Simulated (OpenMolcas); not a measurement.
# CHNO (isocyanic acid): a chain of runs

Wanted: a single-point energy (singlet CHNO, HF/ANO-RCC-MB), then the excited states (singlet CHNO, CASSCF(4,4)/ANO-RCC-VDZ), then the excited states (singlet CHNO, CASPT2(4,4)/ANO-RCC-VDZ), then the energy (singlet CHNO, CASPT2(4,4)/ANO-RCC-VDZ) of CHNO and its partners. 

The results are computed with OpenMolcas 26.06.

**What is known from experiment.**

Double ionization of gaseous HNCO, studied in an effusive jet by photoelectron–photoelectron coincidence at a photon energy of 40.8 eV, sets in at 32.2 ± 0.2 eV and peaks at 32.8 ± 0.3 eV [1]. The peak is reported as the vertical energy, and is therefore the figure to set beside a calculation at the neutral geometry. With the help of a calculation, the band is assigned to the ³A″ ground state of HNCO²⁺, formed by removing one electron each from the 2a″ and 9a′ orbitals [1]. The vertical triple ionization energy is 65 ± 1 eV, derived from spectral onsets in multi-electron coincidence measurements involving C 1s hole and core–valence states [1].

Infrared bands of the monomer isolated in solid argon at 10 K lie at 3511.5 cm⁻¹ (N–H stretch, in a region containing a Fermi resonance doublet), 770.0 cm⁻¹ (HNC bend) and 573.5 cm⁻¹ (NCO bend) [4]. The antisymmetric NCO stretch is at 2259.0 cm⁻¹ [3][4]. For the N–H stretch, anharmonicity places the observed fundamental well below the harmonic frequency, and the argon matrix lowers it by roughly a further 30 cm⁻¹ from the gas-phase position.

A pure HNCO multilayer on gold at 17 K, examined by reflection–absorption infrared spectroscopy, absorbs at 2240 cm⁻¹ (N=C=O asymmetric stretch) and at 3231, 3362 and 3554 cm⁻¹, all three assigned to N–H stretching [2]. These bands belong to the molecular solid and not to the free molecule; hydrogen bonding probably accounts for the two lower N–H positions. The 3554 cm⁻¹ band lies above that of the argon-isolated monomer, which is unusual for a hydrogen-bonded N–H stretch and makes its assignment doubtful.

Sources

[1] "Double and triple ionization of isocyanic acid" (2019, arXiv:1908.11441)
[2] "Hydrogenation at low temperatures does not always lead to saturation: the case of HNCO" (2015, arXiv:1502.03282)
[3] "Structure and IR Spectroscopic Properties of HNCO Complexes with SO2 Isolated in Solid Argon" (2021, doi:10.3390/molecules26216441)
[4] "Experimental FTIR-MI and Theoretical Studies of Isocyanic Acid Aggregates" (2023, doi:10.3390/molecules28031430)

This is context; the session makes no direct comparison.

## Step 1: The structure to begin with

CHNO has 4 atoms, charge 0, and is taken as a singlet. As SMILES, `N=C=O`. Geometry: relaxed at PBE0-D4/def2-TZVP.

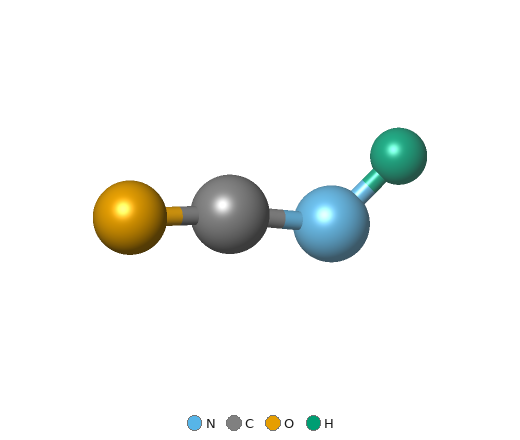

Viewed from a chosen angle; nitrogen blue, carbon grey, oxygen amber, hydrogen teal.

## Step 2: A single-point energy at HF/ANO-RCC-MB (DKH2) (run 1)

coord.xyz

```xyz
4

N      0.505000    -0.390800    -0.422600
C     -0.462300     0.160800     0.046400
O     -1.461800     0.645200     0.383400
H      1.419000    -0.415200    -0.007200
```

step1.input

```
&GATEWAY
 Coord=coord.xyz
 Basis=ANO-RCC-MB
 Group=NoSym

&SEWARD

&SCF
 PrOrbitals=1 1
```

The run is started by

```sh
$ export MOLCAS_MEM=1860
$ pymolcas step1.input > step1.log
```

Output:

```text
--- Start Module: gateway ---

                                              &GATEWAY

                       available to each process: 1.9 GB of memory, 1 thread

++    Symmetry information:
      ---------------------

                    Character Table for C1

                             E
                    a        1  x, y, xy, Rz, z, xz, Ry, yz, Rx, I
--

++    Basis set information:
      ----------------------

      Basis set label: N.ANO-RCC...2S1P.

      Electronic valence basis set:
      ------------------
      Associated Effective Charge   7.000000 au
      Associated Actual Charge      7.000000 au
      Nuclear Model: Point charge

[... 147 lines left out ...]
      Nuclear repulsion energy =   59.48059406
[... 40 lines left out ...]
++ Convergence information
                                   SCF        iterations: Energy and convergence statistics
[... 16 lines left out ...]
       Convergence after  12 Iterations
[... 3 lines left out ...]
 *                                             SCF/KS-DFT Program, Final results                                             *
 *                                                       Final Results                                                       *
[... 75 lines left out ...]
++    Molecular properties:
      ---------------------

      Charge (e):
                      =   -0.0000
      Dipole Moment (debye):
      Origin of the operator (angstrom)=   -0.4750    0.1479    0.0178
                   X=  2.7652E+00               Y= -4.6190E-01               Z=  5.8560E-01           Total=  2.8640E+00
      Quadrupole Moment (debye*angstrom):
      Origin of the operator (angstrom)=   -0.4750    0.1479    0.0178
                  XX= -1.6544E+01              XY=  8.9076E-01              XZ=  2.3337E+00              YY= -1.9083E+01
                  YZ= -1.2004E+00              ZZ= -1.9036E+01
      In traceless form (debye*angstrom)
                  XX=  2.5154E+00              XY=  1.3361E+00              XZ=  3.5005E+00              YY= -1.2923E+00
                  YZ= -1.8005E+00              ZZ= -1.2231E+00
--

--- Stop Module: scf /rc=_RC_ALL_IS_WELL_ ---
--- Module scf spent 1 second ---

.##################.
.# Happy landing! #.
.##################.

    Timing: Wall=3.92 User=2.74 System=1.13
```

It took 4.5 s on 1 thread of AMD EPYC, shared host; peak memory 0.38 GiB.

## Step 3: The vertical excitations at CASSCF(4,4)/ANO-RCC-VDZ (DKH2, 3 states averaged) (run 2)

coord.xyz is that of step 2.

step2.input

```
&GATEWAY
  Coord=coord.xyz
  Basis=ANO-RCC-MB
  Group=NoSym

&SEWARD

&RASSCF
  FileOrb=$CurrDir/step1.ScfOrb
  Spin=1
  Nactel=4 0 0
  Inactive=9
  Ras2=4
  CIRoot=3 3 1
  OrbListing=Nothing
>>> COPY $Project.RunFile RUNFIL1
>>> COPY $Project.RasOrb INPORB

&GATEWAY
  Coord=coord.xyz
  Basis=ANO-RCC-VDZ
  Group=NoSym

&SEWARD
>>> COPY $Project.RunFile RUNFIL2

&EXPBAS

&RASSCF
  FileOrb=$Project.ExpOrb
  Spin=1
  Nactel=4 0 0
  Inactive=9
  Ras2=4
  CIRoot=3 3 1
  OrbListing=Nothing
```

The run is started by

```sh
$ export MOLCAS_MEM=1860
$ pymolcas step2.input > step2.log
```

Output:

```text
--- Start Module: gateway ---

                                              &GATEWAY

                       available to each process: 1.9 GB of memory, 1 thread

++    Symmetry information:
      ---------------------

                    Character Table for C1

                             E
                    a        1  x, y, xy, Rz, z, xz, Ry, yz, Rx, I
--

++    Basis set information:
      ----------------------

      Basis set label: N.ANO-RCC...2S1P.

      Electronic valence basis set:
      ------------------
      Associated Effective Charge   7.000000 au
      Associated Actual Charge      7.000000 au
      Nuclear Model: Point charge

[... 216 lines left out ...]
                                         RASSCF iterations: Energy and convergence statistics
[... 39 lines left out ...]
      printout of CI-coefficients larger than  0.05 for root  3
[... 35 lines left out ...]
      Final state energy(ies):
[... 187 lines left out ...]
      Dipole Moment (debye):
[... 325 lines left out ...]
                                         RASSCF iterations: Energy and convergence statistics
[... 39 lines left out ...]
      printout of CI-coefficients larger than  0.05 for root  3
[... 35 lines left out ...]
      Final state energy(ies):
[... 187 lines left out ...]
      Dipole Moment (debye):
[... 45 lines left out ...]
--

      Average orbitals are written to the RASORB file
      Natural orbitals for root   1 are written to the RASORB.1 file
      Natural orbitals for root   2 are written to the RASORB.2 file
      Natural orbitals for root   3 are written to the RASORB.3 file
      Spin density orbitals for root   1 are written to the SPDORB.1 file
      Spin density orbitals for root   2 are written to the SPDORB.2 file
      Spin density orbitals for root   3 are written to the SPDORB.3 file

--- Stop Module: rasscf /rc=_RC_ALL_IS_WELL_ ---
           step2.RasOrb.3 step2.rasscf.h5 step2.SpdOrb.1 step2.SpdOrb.2 step2.SpdOrb.3 xmldump
--- Module rasscf spent 3 seconds ---

.##################.
.# Happy landing! #.
.##################.

    Timing: Wall=13.21 User=9.61 System=3.36
```

Wall time 14 s (1 thread of AMD EPYC, shared host); peak memory 0.38 GiB.

The roots found:

| excited state | energy (eV) |
| --- | --- |
| 1 | 7.072 |
| 2 | 8.160 |

Run 3 isn't shown in full; the table further down has it.

## Step 4: The distorted shape: a single-point energy at CASPT2(4,4)/ANO-RCC-VDZ (DKH2, ipea shift 0.25 Eh, pt2 variant SS) (run 4)

step4.input

```
* CHNO CASPT2
&GATEWAY
Coord
4
angstrom
N        1.004714      -0.632982      -0.591088
C        0.037414      -0.081382      -0.122088
O       -1.461800       0.645200       0.383400
H        1.918714      -0.657382      -0.175688
Basis=ANO-RCC-VDZ
Group=NoSym
&SEWARD
&RASSCF
FileOrb=$CurrDir/step2.RasOrb
Spin=1
Nactel=4 0 0
Inactive=9
Ras2=4
OrbListing=Nothing
&CASPT2
Imaginary=0.2
&RASSI
NrOfJobIphs=1 all
IphNames
JOBMIX
EJob
```

The run is started by

```sh
$ export MOLCAS_MEM=1860
$ pymolcas step4.input > step4.log
```

Output:

```text
--- Start Module: gateway ---

                                              &GATEWAY

                       available to each process: 1.9 GB of memory, 1 thread

++    Symmetry information:
      ---------------------

                    Character Table for C1

                             E
                    a        1  x, y, xy, Rz, z, xz, Ry, yz, Rx, I
--

++    Basis set information:
      ----------------------

      Basis set label: N.ANO-RCC...3S2P.

      Electronic valence basis set:
      ------------------
      Associated Effective Charge   7.000000 au
      Associated Actual Charge      7.000000 au
      Nuclear Model: Point charge

[... 227 lines left out ...]
      Note: transformation to natural orbitals
[... 11 lines left out ...]
      Natural orbitals and occupation numbers for root  1
[... 20 lines left out ...]
      Final state energy(ies):
[... 82 lines left out ...]
      Natural orbitals for root   1 are written to the RASORB.1 file
[... 95 lines left out ...]
  FINAL CASPT2 RESULT:
[... 30 lines left out ...]
::    CASPT2 Root  1     Total energy:   -167.97441001
[... 116 lines left out ...]
 A comparison between the dipole oscillator strengths in
[... 2 lines left out ...]
     All dipole oscillator differences above the tolerance of   1.00000000E-01  will be printed

 Due to basis set deficiency these oscillator may be problematic

 The tolerance is defined as ABS(1-O_l/O_v)
 O_l : dipole oscillator strength in length gauge
 O_p : dipole oscillator strength in velocity gauge
 --------------------------------------------------

 No problematic oscillator strengths above the tolerance   0.10000000000000001       have been found

--

 Electric-dipole - electric-octupole not included
 Electric-dipole - magnetic-quadrupole not included

      ****************************************************************************************************
      *                                    Special properties section                                    *
      ****************************************************************************************************

--- Stop Module: rassi /rc=_RC_ALL_IS_WELL_ ---

.##################.
.# Happy landing! #.
.##################.

    Timing: Wall=7.76 User=5.90 System=1.70
```

It took 8.4 s on 1 thread of AMD EPYC, shared host; peak memory 0.38 GiB.

## Step 5: The series

| run | level | task | active rule | inactive | partner | energy (Eh) | dipole moment (D) of the reference | wall time |
| --- | --- | --- | --- | --- | --- | --- | --- | --- |
| 1 | HF/ANO-RCC-MB (DKH2) | energy | – | – | base | -167.591541 | 2.86 | 4.5 s |
| 2 | CASSCF(4,4)/ANO-RCC-VDZ (DKH2, 3 states averaged) | excited | frontier window | 9 | base | -167.847147 | 3.60 | 14 s |
| 3 | CASPT2(4,4)/ANO-RCC-VDZ (DKH2, ipea shift 0.25 Eh, pt2 variant MS, 3 states averaged) | excited | frontier window | 9 | base | -168.127850 | 3.60 | 8.7 s |
| 4 | CASPT2(4,4)/ANO-RCC-VDZ (DKH2, ipea shift 0.25 Eh, pt2 variant SS) | energy | frontier window | 9 | stretched | -167.974410 | 5.47 | 8.4 s |

## Step 6: Outcome

| quantity | value |
| --- | --- |
| distorted shape: total energy | -167.97441 Eh |
| distorted shape: dipole moment (CASSCF density) | 5.47 D |

All runs together took 35 s, the longest 14 s.
